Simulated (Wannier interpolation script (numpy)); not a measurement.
# Hall conductivity of ferromagnetic MnPt₃

MnPt₃ (space group Pm3̄m, No. 221); a = 3.900 Å. The ferromagnetic state has a spin moment of 4.19 μB a primitive cell. PBE with spin–orbit coupling in Quantum ESPRESSO, Wannier interpolation from 4 × 4 × 4 to 64 × 64 × 64 k-points, with Fermi occupations at 300 K. Moments lie along a cube edge. Positive values count along the magnetisation (the majority spins point the other way).

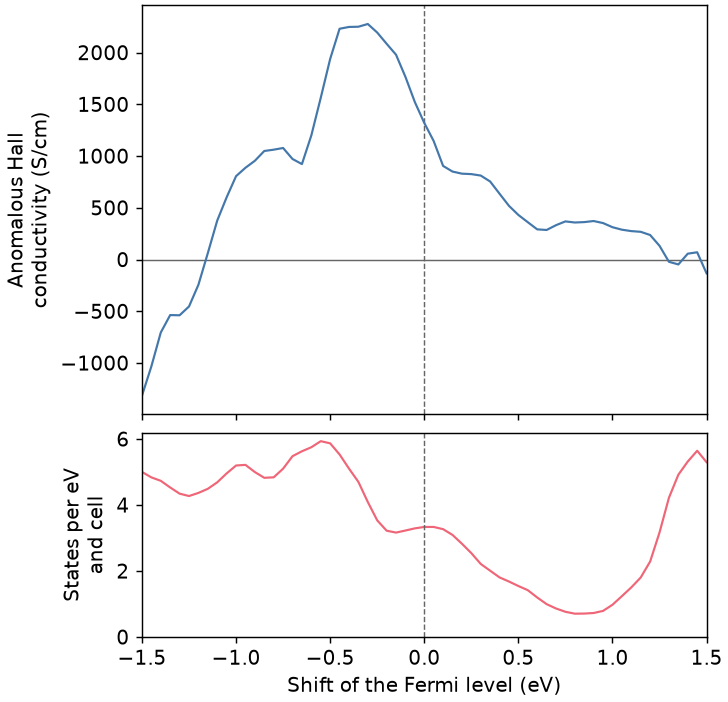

At the Fermi level the anomalous Hall conductivity is 1320 S/cm. It is sensitive to the filling: within 0.1 eV to either side it ranges from 905 to 1770 S/cm. The curve lies farthest from zero at −0.30 eV, with 2280 S/cm. The unnamed code, with its own potentials, gives 1380 S/cm for the same cell. Small kinks in the curve can come from the finite mesh. The lower panel shows the density of states on the same axis. Moving along the axis means filling or emptying the same bands, so it only hints at what an alloy would do. This is the intrinsic part alone; skew scattering and side jump are left out.

Unless a measurement is named, the values are calculated.

Wall times in the study that this comes from, which may hold more runs than are used here (PBE, spin-orbit, MnPt3, 4 atoms, cutoff 1115.7 eV), on shared hosts:

| program | run | k-mesh | hardware | wall time |
| --- | --- | --- | --- | --- |
| Quantum ESPRESSO's pw.x | SCF | 6×6×6 | 8 MPI ranks of Arm Neoverse N1 | 6.1 min |
| Quantum ESPRESSO's pw.x | states at fixed density | 4×4×4 | 8 MPI ranks of Arm Neoverse N1 | 12 min |
| Wannier interpolation script | sums over meshes up to 64×64×64 | 4×4×4 | 8 threads of Arm Neoverse N1 | 4.9 min |

Each time is that of one step. Some steps read the files of earlier runs, which need not all be listed here.
